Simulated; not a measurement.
## Single-point calculation of C$_{2}$H$_{4}$HfO$_{3}$

System: C$_{2}$H$_{4}$HfO$_{3}$, multiplicity 7, SMILES C#[C][Hf]([OH])([OH])[OH].
Method: UKS B3LYP5/def2-mTZVP.

Some settings of this run were made unusual or wrong on purpose. The geometry comes from this level: PBE0-D4/def2-TZVP.

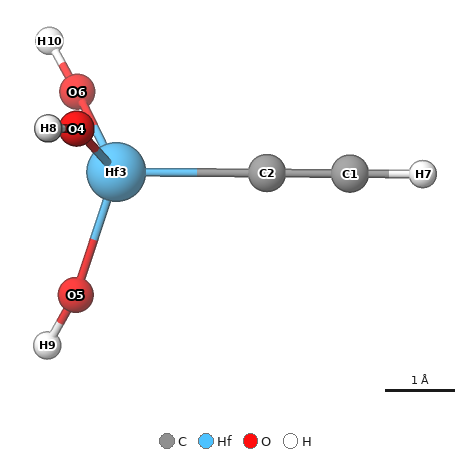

*The input geometry (ball-and-stick view, seen at a tilt; atoms are numbered from 1 in the order of the input). Sticks mark near contacts.*

Input
```yaml
crystal:
  periodic: [false, false, false]
  atoms:
    - {symbol: C, position_ang: [0.805406, -1.200576, -2.493675]}
    - {symbol: C, position_ang: [0.465979, -0.694739, -1.443079]}
    - {symbol: Hf, position_ang: [-0.150662, 0.224589, 0.466366]}
    - {symbol: O, position_ang: [-0.485115, -1.196139, 1.713858]}
    - {symbol: O, position_ang: [-1.741268, 1.246717, 0.132084]}
    - {symbol: O, position_ang: [1.287680, 1.349048, 1.060779]}
    - {symbol: H, position_ang: [1.103556, -1.644910, -3.416527]}
    - {symbol: H, position_ang: [-0.958018, -1.764374, 2.312757]}
    - {symbol: H, position_ang: [-2.320205, 1.998405, 0.061330]}
    - {symbol: H, position_ang: [1.992648, 1.681971, 1.606118]}
basis:
  gaussian: {orbitals: def2-mTZVP}
magnetization: {spin_polarized: true, initial_magnetization: 6}
hamiltonian: {xc: {name: B3LYP5}}
scf: {lower_state_search: full}
```

Run on 4 threads of Arm Neoverse V2, 23 GiB of memory available, shared host.

Launched with:
```bash
dft run in.yaml --threads 4 --pin off --events-out ev --progress --plain --max-ram 11315MiB
```

Log
```
Functional definition: B3LYP5
  name "B3LYP5"
  cite "Stephens, Devlin, Chabalowski & Frisch, J. Phys. Chem. 98, 11623 (1994) doi:10.1021/j100096a001"
  cite "Becke, Phys. Rev. A 38, 3098 (1988) doi:10.1103/PhysRevA.38.3098"
  cite "Lee, Yang & Parr, Phys. Rev. B 37, 785 (1988) doi:10.1103/PhysRevB.37.785"
  cite "Vosko, Wilk & Nusair, Can. J. Phys. 58, 1200 (1980) doi:10.1139/p80-159"
  parameter a0 = 0.2
  parameter ax = 0.72
  parameter ac = 0.81
  exchange = (1 - a0 - ax)*slater_x + ax*b88_x + a0*exact_x
  correlation = (1 - ac)*vwn5_c + ac*lyp_c
1357 factors; their error is unknown
mean field evaluation 1: about -9557.8819 eV, gradient 6.3e1 eV
mean field evaluation 2: about -9528.8780 eV, gradient 1.1e2 eV
mean field evaluation 4: about -9571.8885 eV, gradient 4.5e0 eV
mean field evaluation 8: about -9571.9983 eV, gradient 2.4e-1 eV
mean field evaluation 16: about -9572.0116 eV, gradient 3.1e-3 eV
mean field evaluation 32: about -9572.0116 eV, gradient 6.5e-5 eV
mean field evaluation 64: about -9571.9235 eV, gradient 7.1e-1 eV
mean field evaluation 96: about -9562.6007 eV, gradient 1.5e1 eV
mean field evaluation 128: about -9388.0259 eV, gradient 7.5e2 eV
mean field evaluation 160: about -9365.9851 eV, gradient 7.5e2 eV
mean field evaluation 192: about -9393.2142 eV, gradient 7.5e2 eV
mean field evaluation 224: about -9346.1668 eV, gradient 7.5e2 eV
mean field evaluation 256: about -9384.8490 eV, gradient 7.5e2 eV
mean field evaluation 288: about -9382.4131 eV, gradient 7.5e2 eV
mean field evaluation 320: about -9393.0933 eV, gradient 8.4e2 eV
mean field evaluation 352: about -9394.5699 eV, gradient 8.4e2 eV
mean field evaluation 384: about -9388.9047 eV, gradient 7.5e2 eV
mean field evaluation 416: about -9318.3029 eV, gradient 1.8e2 eV
mean field evaluation 448: about -9495.9252 eV, gradient 8.2e1 eV
mean field evaluation 480: about -9571.9911 eV, gradient 5.7e-1 eV
mean field evaluation 512: about -8635.1180 eV, gradient 2.8e2 eV
mean field evaluation 544: about -9402.0046 eV, gradient 7.5e2 eV
mean field evaluation 576: about -9571.6675 eV, gradient 1.9e0 eV
mean field -9572.01163033 eV, -351.7649392720 hartree, gradient 4.0e-6 eV, S^2 12.026716; 18 other end points of the search recorded, 0 dependent functions left out
reference -9572.01194949 eV, -351.7649510010 hartree; 29, 23 occupied and 129, 135 virtual orbitals, 1357 factors
Total energy: -9572.01194949 eV, -351.7649510010 hartree
```

Outcome

```tsv
quantity	value
outcome	converged
total energy	−9572.0119 eV
⟨S²⟩	12.027
SCF solution under orbital rotations	stable
wall time	74 s (CPU time 4 min)
peak memory	0.65 GiB
```

Diagnosis

A setting was made wrong on purpose: spin. The program still converged; that alone doesn't make its numbers results for the intended system.
